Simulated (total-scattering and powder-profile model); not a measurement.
# Distances between atoms in Mn₃Si: the function G(r)

Mn₃Si (space group Fm3̄m, No. 225), with a = 5.722 Å. G(r) = 4πr(ρ(r) − ρ₀) was simulated for X-rays from the atoms' positions and thermal motion, cut at Q = 20 Å⁻¹ as a measurement would be.

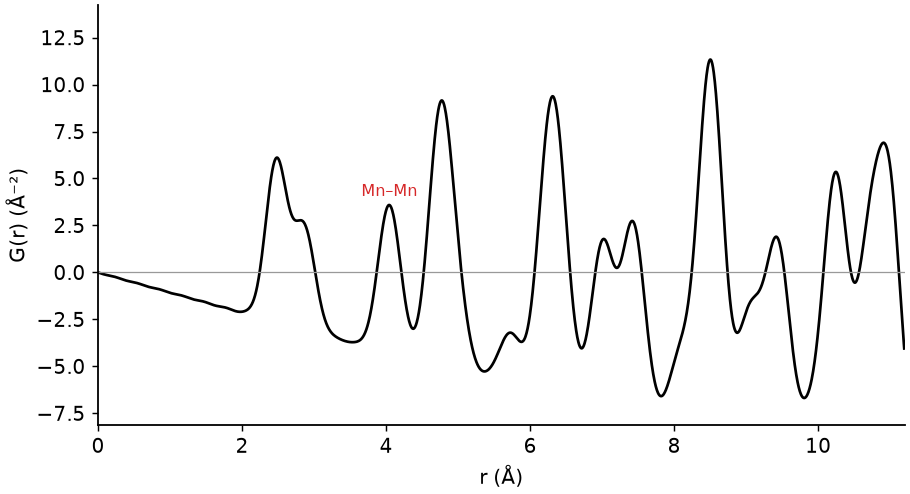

The first peak, at 2.48 Å, comes from Mn–Mn pairs: in the structure Mn has on average 5.3 Mn neighbours at 2.48 Å. Mn–Si pairs at 2.48 Å lie under the same peak or beside it. Next come Mn–Mn pairs at 2.86 Å and Mn–Si pairs at 2.86 Å. With X-rays a pair counts by the product of its electrons: Mn–Mn weighs 3.2 times as much as Si–Si. Below the first distance there are no pairs, so G(r) falls along −4πρ₀r, here with ρ₀ = 0.085 atoms/Å³.
